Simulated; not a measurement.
**C₂H₄GaN: single points with varied inputs**

Aim: run C₂H₄GaN under a spread of inputs, and see what each costs and gives.

Program: an electronic-structure code, Gaussian basis. Level of theory: the settings change from run to run. These are calculated values, not measurements.

## 1. The relaxed structure

An earlier PBE0-D4 in a triple-zeta def2 set relaxation fixed the geometry.

8 atoms, charge 0, spin multiplicity 1.

Atoms are counted from 1 here; the program's logs count them from 0.

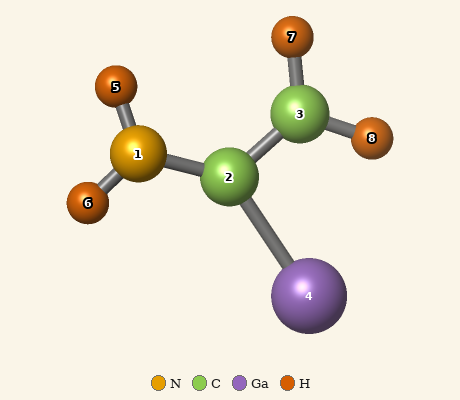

The geometry (nitrogen amber, carbon green, gallium purple, hydrogen orange); atoms are numbered from 1 in the order of the file.

## 2. rPW86-PBE/aug-pcseg-2

This run has charge +1, multiplicity 2, restricted open-shell orbitals, atoms shaken by 0.15 Å, D4 dispersion, the search for lower states set to light.

File in.yaml:

```yaml
crystal:
  periodic: [false, false, false]
  atoms:
    - {symbol: N, position_ang: [0.028907, 1.335255, 0.161006]}
    - {symbol: C, position_ang: [0.033955, 0.200227, 0.374592]}
    - {symbol: C, position_ang: [0.213203, -0.886143, -0.436710]}
    - {symbol: Ga, position_ang: [-1.339027, -1.327283, 1.352813]}
    - {symbol: H, position_ang: [0.871691, 1.559081, -0.915627]}
    - {symbol: H, position_ang: [-0.253322, 2.020398, 0.682274]}
    - {symbol: H, position_ang: [0.697254, -0.939666, -1.353028]}
    - {symbol: H, position_ang: [-0.114617, -2.014538, -0.016320]}
basis:
  gaussian: {orbitals: aug-pcseg-2}
total_charge: 1
magnetization: {spin_polarized: false, initial_magnetization: 1}
hamiltonian: {xc: {name: rPW86-PBE}, dispersion: d4}
scf: {lower_state_search: light}
```

Run with:

```bash
> dft run in.yaml --threads 2 --pin off --events-out ev --progress --plain --max-ram 4352MiB
```

Standard output:

```text
Functional definition: rPW86-PBE
  name "rPW86-PBE"
  cite "Murray, Lee & Langreth, J. Chem. Theory Comput. 5, 2754 (2009) doi:10.1021/ct900365q"
  cite "Perdew, Burke & Ernzerhof, Phys. Rev. Lett. 77, 3865 (1996) doi:10.1103/PhysRevLett.77.3865"
  parent pbe
  exchange = rpw86_x
  correlation = pbe_c
1276 factors; their error is unknown
mean field evaluation 1: about -55948.6588 eV, gradient 1.6e2 eV
mean field evaluation 2: about -55276.2904 eV, gradient 3.5e2 eV
mean field evaluation 4: about -55964.0676 eV, gradient 1.2e2 eV
mean field evaluation 8: about -56026.7706 eV, gradient 1.5e1 eV
mean field evaluation 16: about -56027.6410 eV, gradient 3.2e0 eV
mean field evaluation 32: about -56027.6243 eV, gradient 1.9e-5 eV
mean field evaluation 64: about -56027.5703 eV, gradient 2.9e-1 eV
mean field evaluation 96: about -55992.2732 eV, gradient 8.6e1 eV
mean field evaluation 128: about -56013.6229 eV, gradient 1.7e1 eV
mean field -56027.62429681 eV, -2058.9772160200 hartree, gradient 1.2e-5 eV, S^2 0.750000; 3 other end points of the search recorded, 0 dependent functions left out
reference -56027.62442577 eV, -2058.9772207593 hartree; 27, 26 occupied and 262, 263 virtual orbitals, 1276 factors
Total energy: -56027.79099961 eV, -2058.9833422348 hartree
```

Run time: 2.2 min. Hardware: 2 threads of AMD EPYC 9R14, shared host; peak memory 1.4 GiB.

## 3. BLYP/cc-pVDZ

Options: multiplicity 3, high accuracy.

File in.yaml:

```yaml
crystal:
  periodic: [false, false, false]
  atoms:
    - {symbol: N, position_ang: [0.231749, 1.315206, 0.100980]}
    - {symbol: C, position_ang: [-0.180118, 0.035119, 0.308582]}
    - {symbol: C, position_ang: [0.202763, -1.025175, -0.432453]}
    - {symbol: Ga, position_ang: [-1.305165, -0.990702, 1.661288]}
    - {symbol: H, position_ang: [0.691172, 1.562077, -0.763026]}
    - {symbol: H, position_ang: [-0.263273, 2.065412, 0.545005]}
    - {symbol: H, position_ang: [0.860597, -0.987666, -1.300968]}
    - {symbol: H, position_ang: [-0.145525, -2.031471, -0.175108]}
basis:
  gaussian: {orbitals: cc-pVDZ}
magnetization: {spin_polarized: true, initial_magnetization: 2}
hamiltonian: {xc: {name: BLYP}}
accuracy: high
```

Launched as before.

Standard output, cut to the lines that bear on the results:

```text
Functional definition: BLYP
  name "BLYP"
  cite "Becke, Phys. Rev. A 38, 3098 (1988) doi:10.1103/PhysRevA.38.3098"
  cite "Lee, Yang & Parr, Phys. Rev. B 37, 785 (1988) doi:10.1103/PhysRevB.37.785"
[...]
2071 factors; integrals over basis functions are off by at most 4.7e-9 eV
[...]
mean field -56003.00015225 eV, -2058.0722953983 hartree, gradient 2.9e-8 eV, S^2 2.003372; 8 other end points of the search recorded, 0 dependent functions left out
reference -56003.00020137 eV, -2058.0722972034 hartree; 28, 26 occupied and 61, 63 virtual orbitals, 2071 factors
Total energy: -56003.00020137 eV, -2058.0722972034 hartree
```

Run time: 12 s. Hardware: 2 threads of AMD EPYC 9R14, shared host.

⟨S²⟩ 2.003.

## 4. r2SCAN/ANO-RCC-VTZP

Options: charge +1, multiplicity 2, rVV10 dispersion.

Edit in.yaml of step 3 so:

```diff
@@ -12,5 +12,5 @@
 basis:
-  gaussian: {orbitals: cc-pVDZ}
-magnetization: {spin_polarized: true, initial_magnetization: 2}
-hamiltonian: {xc: {name: BLYP}}
-accuracy: high
+  gaussian: {orbitals: ANO-RCC-VTZP}
+total_charge: 1
+magnetization: {spin_polarized: true, initial_magnetization: 1}
+hamiltonian: {xc: {name: r2SCAN}, dispersion: rvv10}
```

Launched as before.

Standard output, cut to the lines that bear on the results:

```text
Functional definition: r2SCAN+rVV10
  name "r2SCAN+rVV10"
  cite "Furness, Kaplan, Ning, Perdew & Sun, J. Phys. Chem. Lett. 11, 8208 (2020) doi:10.1021/acs.jpclett.0c02405"
  cite "Furness, Kaplan, Ning, Perdew & Sun, J. Phys. Chem. Lett. 11, 9248 (2020) doi:10.1021/acs.jpclett.0c03077"
  cite "Vydrov & Van Voorhis, J. Chem. Phys. 133, 244103 (2010) doi:10.1063/1.3521275"
  cite "Sabatini, Gorni & de Gironcoli, Phys. Rev. B 87, 041108(R) (2013) doi:10.1103/PhysRevB.87.041108"
  cite "Ning et al., Phys. Rev. B 106, 075422 (2022) doi:10.1103/PhysRevB.106.075422"
  parent "r2scan"
[...]
1323 factors; their error is unknown
[...]
mean field -56514.37852890 eV, -2076.8651041154 hartree, gradient 1.3e-5 eV, S^2 0.778279; 3 other end points of the search recorded, 0 dependent functions left out
reference -56514.37854797 eV, -2076.8651048163 hartree; 27, 26 occupied and 162, 163 virtual orbitals, 1323 factors
Total energy: -56514.37854797 eV, -2076.8651048163 hartree
Relativity: scalar
```

It took 45 s on 2 threads of AMD EPYC 9R14, shared host; peak memory 0.73 GiB.

⟨S²⟩ 0.778.

## 5. SPW92/x2c-TZVPPall

Options: multiplicity 3, a grid of angular degree 47, the search for lower states set to off.

Edit in.yaml of step 4 so:

```diff
@@ -12,5 +12,5 @@
 basis:
-  gaussian: {orbitals: ANO-RCC-VTZP}
-total_charge: 1
-magnetization: {spin_polarized: true, initial_magnetization: 1}
-hamiltonian: {xc: {name: r2SCAN}, dispersion: rvv10}
+  gaussian: {orbitals: x2c-TZVPPall, final_grid: {core_spheres: 20, valence_spheres: 16, degree: 47}}
+magnetization: {spin_polarized: true, initial_magnetization: 2}
+hamiltonian: {xc: {name: SPW92}}
+scf: {lower_state_search: off}
```

The command is unchanged.

Standard output, cut to the lines that bear on the results:

```text
Functional definition: SPW92
  name "SPW92"
  cite "Dirac, Proc. Camb. Phil. Soc. 26, 376 (1930) doi:10.1017/S0305004100016108"
  cite "Slater, Phys. Rev. 81, 385 (1951) doi:10.1103/PhysRev.81.385"
  cite "Perdew & Wang, Phys. Rev. B 45, 13244 (1992) doi:10.1103/PhysRevB.45.13244"
[...]
1113 factors; their error is unknown
[...]
mean field -56406.27835368 eV, -2072.8924959489 hartree, gradient 4.2e-6 eV, S^2 2.002087; 0 other end points of the search recorded, 0 dependent functions left out
reference -56406.27838693 eV, -2072.8924971710 hartree; 28, 26 occupied and 169, 171 virtual orbitals, 1113 factors
Total energy: -56406.27838693 eV, -2072.8924971710 hartree
Relativity: scalar
Checks for a lower state left out: stability, starts, cluster_reference, orbital_swaps, neighbouring_geometries, increment
```

Run time: 2 s. Hardware: 2 threads of AMD EPYC 9R14, shared host.

⟨S²⟩ 2.002.

## 6. r2SCAN0/6-31G

Edit in.yaml of step 5 so:

```diff
@@ -12,5 +12,4 @@
 basis:
-  gaussian: {orbitals: x2c-TZVPPall, final_grid: {core_spheres: 20, valence_spheres: 16, degree: 47}}
-magnetization: {spin_polarized: true, initial_magnetization: 2}
-hamiltonian: {xc: {name: SPW92}}
-scf: {lower_state_search: off}
+  gaussian: {orbitals: 6-31G}
+hamiltonian: {xc: {name: r2SCAN0}}
+output: {forces: true}
```

Same command.

Standard output, cut to the lines that bear on the results:

```text
Functional definition: r2SCAN0
  name "r2SCAN0"
  cite "Bursch, Neugebauer, Ehlert & Grimme, J. Chem. Phys. 156, 134105 (2022) doi:10.1063/5.0086040"
  cite "Furness, Kaplan, Ning, Perdew & Sun, J. Phys. Chem. Lett. 11, 8208 (2020) doi:10.1021/acs.jpclett.0c02405"
  cite "Furness, Kaplan, Ning, Perdew & Sun, J. Phys. Chem. Lett. 11, 9248 (2020) doi:10.1021/acs.jpclett.0c03077"
  parent r2scan
[...]
764 factors; integrals over basis functions are off by at most 3.1e-4 eV
[...]
mean field -55991.94181703 eV, -2057.6659090746 hartree, gradient 7.1e-6 eV, S^2 0.000000; 0 other end points of the search recorded, 0 dependent functions left out
[...]
reference -55991.94182561 eV, -2057.6659093900 hartree; 27, 27 occupied and 37, 37 virtual orbitals, 764 factors
Total energy: -55991.94182561 eV, -2057.6659093900 hartree
Atom 0 at     0.231749     1.315206     0.100980 Å, force    -0.386153     0.377691    -0.375184 eV/Å
Atom 1 at    -0.180118     0.035119     0.308582 Å, force    -0.234005    -0.140446     0.639872 eV/Å
Atom 2 at     0.202763    -1.025175    -0.432453 Å, force     0.095598    -0.427940    -0.278970 eV/Å
Atom 3 at    -1.305165    -0.990702     1.661288 Å, force     0.223290     0.226439    -0.263010 eV/Å
Atom 4 at     0.691172     1.562077    -0.763026 Å, force     0.129837    -0.012477     0.163737 eV/Å
Atom 5 at    -0.263273     2.065412     0.545005 Å, force     0.186904    -0.038408     0.079453 eV/Å
Atom 6 at     0.860597    -0.987666    -1.300968 Å, force    -0.073592    -0.021511     0.134144 eV/Å
Atom 7 at    -0.145525    -2.031471    -0.175108 Å, force     0.058121     0.036654    -0.100042 eV/Å
Dipole moment:     0.006598     0.451099    -0.176540 e Å
```

It took 1.8 s on 2 threads of AMD EPYC 9R14, shared host.

Largest force 0.696 eV/Å, dipole 2.33 D.

## 7. CAM-B3LYP/def2-SVPD

Options: charge +1, multiplicity 2, restricted open-shell orbitals.

Edit in.yaml of step 6 so:

```diff
@@ -12,4 +12,6 @@
 basis:
-  gaussian: {orbitals: 6-31G}
-hamiltonian: {xc: {name: r2SCAN0}}
+  gaussian: {orbitals: def2-SVPD}
+total_charge: 1
+magnetization: {spin_polarized: false, initial_magnetization: 1}
+hamiltonian: {xc: {name: CAM-B3LYP}}
 output: {forces: true}
```

The command is unchanged.

Standard output, cut to the lines that bear on the results:

```text
Functional definition: CAM-B3LYP
  name "CAM-B3LYP"
  cite "Yanai, Tew & Handy, Chem. Phys. Lett. 393, 51 (2004) doi:10.1016/j.cplett.2004.06.011"
  cite "Iikura, Tsuneda, Yanai & Hirao, J. Chem. Phys. 115, 3540 (2001) doi:10.1063/1.1383587"
  cite "Becke, Phys. Rev. A 38, 3098 (1988) doi:10.1103/PhysRevA.38.3098"
  cite "Lee, Yang & Parr, Phys. Rev. B 37, 785 (1988) doi:10.1103/PhysRevB.37.785"
  cite "Vosko, Wilk & Nusair, Can. J. Phys. 58, 1200 (1980) doi:10.1139/p80-159"
[...]
  # Exact exchange under (alpha + beta erf(omega r))/r, Becke's under what is left of 1/r.
[...]
1276 factors; integrals over basis functions are off by at most 8.9e-4 eV
431 factors; integrals over basis functions are off by at most 2.0e-5 eV
[...]
mean field -55990.08275663 eV, -2057.5975898649 hartree, gradient 3.9e-7 eV, S^2 0.750000; 4 other end points of the search recorded, 0 dependent functions left out
[...]
reference -55990.08287680 eV, -2057.5975942813 hartree; 27, 26 occupied and 103, 104 virtual orbitals, 1276 factors
Total energy: -55990.08287680 eV, -2057.5975942813 hartree
Atom 0 at     0.231749     1.315206     0.100980 Å, force    -0.858221    -1.234388     0.824267 eV/Å
Atom 1 at    -0.180118     0.035119     0.308582 Å, force     0.598471     1.643326    -1.099522 eV/Å
Atom 2 at     0.202763    -1.025175    -0.432453 Å, force     0.000076    -0.892194     0.086332 eV/Å
Atom 3 at    -1.305165    -0.990702     1.661288 Å, force    -0.168777     0.022175     0.568015 eV/Å
Atom 4 at     0.691172     1.562077    -0.763026 Å, force     0.771647    -0.034415    -0.013812 eV/Å
Atom 5 at    -0.263273     2.065412     0.545005 Å, force    -0.343378     0.428751     0.018640 eV/Å
Atom 6 at     0.860597    -0.987666    -1.300968 Å, force    -0.238114     0.243441    -0.394503 eV/Å
Atom 7 at    -0.145525    -2.031471    -0.175108 Å, force     0.238296    -0.176695     0.010584 eV/Å
Dipole moment:     0.028909     0.289754    -0.220531 e Å
```

Wall time 18 s (2 threads of AMD EPYC 9R14, shared host); peak memory 0.59 GiB.

Largest force 2.066 eV/Å.

## 8. PBE/aug-pcseg-2

Options: a grid of angular degree 47, finite nuclei, a point charge of -1.00 e beside it, high accuracy.

Edit in.yaml of step 7 so:

```diff
@@ -12,6 +12,4 @@
 basis:
-  gaussian: {orbitals: def2-SVPD}
-total_charge: 1
-magnetization: {spin_polarized: false, initial_magnetization: 1}
-hamiltonian: {xc: {name: CAM-B3LYP}}
-output: {forces: true}
+  gaussian: {orbitals: aug-pcseg-2, final_grid: {core_spheres: 20, valence_spheres: 16, degree: 47}, nuclear_model: gaussian, point_charges: [{charge: -1.00, position_ang: [5.755, -0.919, -0.675]}]}
+hamiltonian: {xc: {name: PBE}}
+accuracy: high
```

The command is unchanged.

Standard output:

```text
Functional definition: PBE
  name "PBE"
  cite "Perdew, Burke & Ernzerhof, Phys. Rev. Lett. 77, 3865 (1996) doi:10.1103/PhysRevLett.77.3865"
  parent pbe
  parameter kappa = 0.804
  parameter beta = 0.06672455060314922
  exchange = pbe_x(kappa = kappa, mu = beta*pi^2/3)
  correlation = pbe_c(beta = beta)
4267 factors; integrals over basis functions are off by at most 4.2e-9 eV
mean field evaluation 1: about -55978.4345 eV, gradient 8.7e1 eV
mean field evaluation 2: about -55756.0398 eV, gradient 2.4e2 eV
mean field evaluation 4: about -55993.0378 eV, gradient 3.5e1 eV
mean field evaluation 8: about -55996.1719 eV, gradient 4.2e-1 eV
mean field evaluation 16: about -55996.1739 eV, gradient 4.5e-4 eV
mean field -55996.17387201 eV, -2057.8214342264 hartree, gradient 4.1e-8 eV, S^2 0.000000; 0 other end points of the search recorded, 0 dependent functions left out
reference -55996.17387937 eV, -2057.8214344969 hartree; 27, 27 occupied and 262, 262 virtual orbitals, 4267 factors
Total energy: -55996.17387937 eV, -2057.8214344969 hartree
```

Run time: 21 s. Hardware: 2 threads of AMD EPYC 9R14, shared host; peak memory 2.2 GiB.

## 9. wB97X/def2-SVPD

Set apart from the defaults: multiplicity 3, atoms shaken by 0.15 Å, a grid of angular degree 11.

File in.yaml:

```yaml
crystal:
  periodic: [false, false, false]
  atoms:
    - {symbol: N, position_ang: [0.049492, 1.322828, 0.188220]}
    - {symbol: C, position_ang: [-0.376881, 0.143856, 0.487619]}
    - {symbol: C, position_ang: [0.252082, -1.184086, -0.476938]}
    - {symbol: Ga, position_ang: [-1.219859, -0.928692, 1.674378]}
    - {symbol: H, position_ang: [0.830578, 1.307973, -0.476761]}
    - {symbol: H, position_ang: [-0.519328, 2.010647, 0.559646]}
    - {symbol: H, position_ang: [0.814971, -1.054154, -1.056120]}
    - {symbol: H, position_ang: [0.059538, -1.688484, -0.286308]}
basis:
  gaussian: {orbitals: def2-SVPD, final_grid: {core_spheres: 5, valence_spheres: 4, degree: 11}}
magnetization: {spin_polarized: true, initial_magnetization: 2}
hamiltonian: {xc: {name: wB97X}}
output: {forces: true}
```

The command is unchanged.

Standard output, cut to the lines that bear on the results:

```text
Functional definition: wB97X
  name "wB97X"
  cite "Chai & Head-Gordon, J. Chem. Phys. 128, 084106 (2008) doi:10.1063/1.2834918"
  cite "Becke, J. Chem. Phys. 107, 8554 (1997) doi:10.1063/1.475007"
[...]
  # The coefficients of nought are those of the uniform gas.
[...]
      + exact_x_lr(omega)
[...]
      + integral(e_c_pw_opposite_spin*poly(b97_u_opposite, 1, cos1, cos2, cos3, cos4))
1276 factors; integrals over basis functions are off by at most 7.7e-4 eV
425 factors; integrals over basis functions are off by at most 1.4e-5 eV
[...]
mean field -55974.71251822 eV, -2057.0327440217 hartree, gradient 4.8e-5 eV, S^2 2.009331; 2 other end points of the search recorded, 0 dependent functions left out
[...]
reference -55974.71247832 eV, -2057.0327425555 hartree; 28, 26 occupied and 102, 104 virtual orbitals, 1276 factors
Total energy: -55974.71247832 eV, -2057.0327425555 hartree
Atom 0 at     0.049492     1.322828     0.188220 Å, force     2.719873    -0.187061    -2.237345 eV/Å
Atom 1 at    -0.376881     0.143856     0.487619 Å, force     0.961393    -4.945529    -2.590808 eV/Å
Atom 2 at     0.252082    -1.184086    -0.476938 Å, force    20.069089    92.629044   -17.717357 eV/Å
Atom 3 at    -1.219859    -0.928692     1.674378 Å, force    -1.924281    -1.763981     2.693886 eV/Å
Atom 4 at     0.830578     1.307973    -0.476761 Å, force    -0.589315     1.525338     0.450720 eV/Å
Atom 5 at    -0.519328     2.010647     0.559646 Å, force    -0.418882     2.726384     0.253586 eV/Å
Atom 6 at     0.814971    -1.054154    -1.056120 Å, force    14.940552     3.871336   -15.624782 eV/Å
Atom 7 at     0.059538    -1.688484    -0.286308 Å, force   -35.758429   -93.855531    34.772100 eV/Å
Dipole moment:     0.392807     0.675334    -0.494877 e Å
```

Wall time 5.5 s (2 threads of AMD EPYC 9R14, shared host); peak memory 0.47 GiB.

Largest force 106.286 eV/Å, dipole 4.44 D, ⟨S²⟩ 2.009.

## 10. SVWN5/6-31G*

Options: atoms shaken by 0.08 Å, high accuracy.

File in.yaml:

```yaml
crystal:
  periodic: [false, false, false]
  atoms:
    - {symbol: N, position_ang: [0.216840, 1.175940, 0.309181]}
    - {symbol: C, position_ang: [-0.202490, 0.000184, 0.262906]}
    - {symbol: C, position_ang: [0.218925, -0.854858, -0.453476]}
    - {symbol: Ga, position_ang: [-1.407844, -1.005581, 1.499056]}
    - {symbol: H, position_ang: [0.755198, 1.631982, -0.768512]}
    - {symbol: H, position_ang: [-0.301229, 2.022968, 0.510341]}
    - {symbol: H, position_ang: [0.877719, -0.937533, -1.172802]}
    - {symbol: H, position_ang: [-0.115474, -2.135837, 0.007359]}
basis:
  gaussian: {orbitals: "6-31G*"}
hamiltonian: {xc: {name: SVWN5}}
accuracy: high
output: {forces: true}
```

Launched as before.

Standard output, cut to the lines that bear on the results:

```text
Functional definition: SVWN5
  name "SVWN5"
  cite "Dirac, Proc. Camb. Phil. Soc. 26, 376 (1930) doi:10.1017/S0305004100016108"
  cite "Slater, Phys. Rev. 81, 385 (1951) doi:10.1103/PhysRev.81.385"
  cite "Vosko, Wilk & Nusair, Can. J. Phys. 58, 1200 (1980) doi:10.1139/p80-159"
[...]
1889 factors; integrals over basis functions are off by at most 4.4e-9 eV
[...]
mean field -55881.30256413 eV, -2053.5999915244 hartree, gradient 6.4e-8 eV, S^2 0.000000; 0 other end points of the search recorded, 0 dependent functions left out
[...]
reference -55881.30256745 eV, -2053.5999916464 hartree; 27, 27 occupied and 61, 61 virtual orbitals, 1889 factors
Total energy: -55881.30256745 eV, -2053.5999916464 hartree
Atom 0 at     0.216840     1.175940     0.309181 Å, force     4.054515     9.072983    -3.814116 eV/Å
Atom 1 at    -0.202490     0.000184     0.262906 Å, force    -5.382118     4.217740     6.878551 eV/Å
Atom 2 at     0.218925    -0.854858    -0.453476 Å, force    -0.873298   -12.949209    -1.561030 eV/Å
Atom 3 at    -1.407844    -1.005581     1.499056 Å, force     0.012313    -0.677707    -0.128274 eV/Å
Atom 4 at     0.755198     1.631982    -0.768512 Å, force    -1.157019    -1.738154     3.189737 eV/Å
Atom 5 at    -0.301229     2.022968     0.510341 Å, force    -0.871042    -0.144591     0.840066 eV/Å
Atom 6 at     0.877719    -0.937533    -1.172802 Å, force     3.781698    -0.333217    -4.161499 eV/Å
Atom 7 at    -0.115474    -2.135837     0.007359 Å, force     0.434952     2.552154    -1.243435 eV/Å
Dipole moment:    -0.002552     0.456867    -0.154291 e Å
```

Wall time 2.8 s (2 threads of AMD EPYC 9R14, shared host).

Largest force 13.072 eV/Å, dipole 2.32 D.

## 11. The runs in one table

```
                level  charge  multiplicity               geometry  functions  energy (eV)     time
rPW86-PBE/aug-pcseg-2       1             2                 shaken        289   -56027.791  2.2 min
         BLYP/cc-pVDZ       0             3                relaxed         89   -56003.000     12 s
  r2SCAN/ANO-RCC-VTZP       1             2                relaxed        189   -56514.379     45 s
   SPW92/x2c-TZVPPall       0             3                relaxed        197   -56406.278      2 s
        r2SCAN0/6-31G       0             1                relaxed         64   -55991.942    1.8 s
  CAM-B3LYP/def2-SVPD       1             2                relaxed        130   -55990.083     18 s
      PBE/aug-pcseg-2       0             1  relaxed, point charge        289   -55996.174     21 s
      wB97X/def2-SVPD       0             3                 shaken        130   -55974.712    5.5 s
         SVWN5/6-31G*       0             1                 shaken         88   -55881.303    2.8 s
```

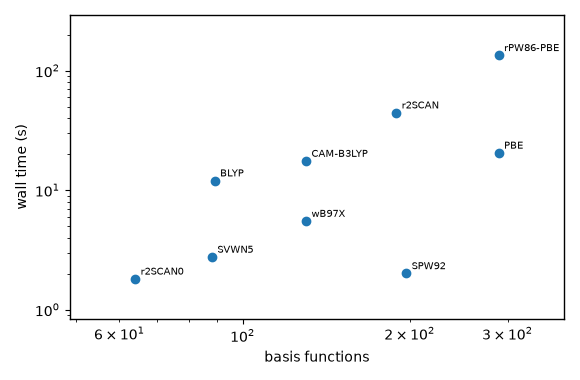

Wall time against the number of basis functions (shared host).

## 12. Results

| quantity | value |
| --- | --- |
| runs | 9 |
| quickest | r2SCAN0/6-31G, 1.8 s |
| slowest | rPW86-PBE/aug-pcseg-2, 2.2 min |

What this shows: The runs differ in state or geometry as well as level, so their energies can't be set against each other. Run time spans a factor of 74, from r2SCAN0/6-31G to rPW86-PBE/aug-pcseg-2. The jobs differ in tasks and options as well as level. At the PBE0-D4/def2-TZVP geometry and in the same state, runs without warnings or point charges leave forces up to 0.70 eV/Å (r2SCAN0/6-31G), against 13.1 eV/Å where the atoms were moved.
